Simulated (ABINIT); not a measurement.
# Band structure of TlBr

TlBr in the orthorhombic space group Cmcm, a = 4.420 Å, b = 12.445 Å and c = 4.972 Å. These bands were taken from an LDA calculation by ABINIT (a plane-wave cutoff of 925 eV). Dots are the computed points. Zero is the top of the valence band.

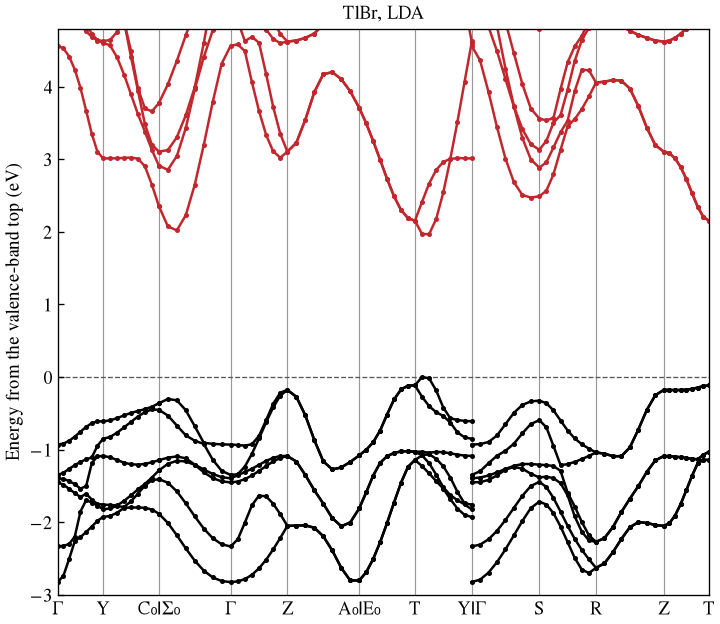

**Where on the path is the highest filled state?** Between T and Y (about 13 % of the way from T).

**Where is the bottom of the conduction band?** Between T and Y (about 25 % of the way from T).

**Is the gap on this path direct, and how large is it?** It is indirect, but only by 3 meV: 1.97 eV.

Gaps from LDA tend to fall short of measured ones, often by a third or more. Spin–orbit coupling is left out; with Tl in the crystal it would split and shift some of these bands, gaps included. TlBr normally takes another structure (Pm3̄m).

Wall times in the study that this comes from, which may hold more runs than are used here (ABINIT, LDA, TlBr, 4 atoms, cutoff 34 Ha), all on 4 MPI ranks of Arm Neoverse V2, shared host:

| run | k-mesh | wall time |
| --- | --- | --- |
| SCF | 6×6×4 | 3.3 min |
| bands | – | 3 min |

Each time is that of one step. Some steps read the files of earlier runs, which need not all be listed here.
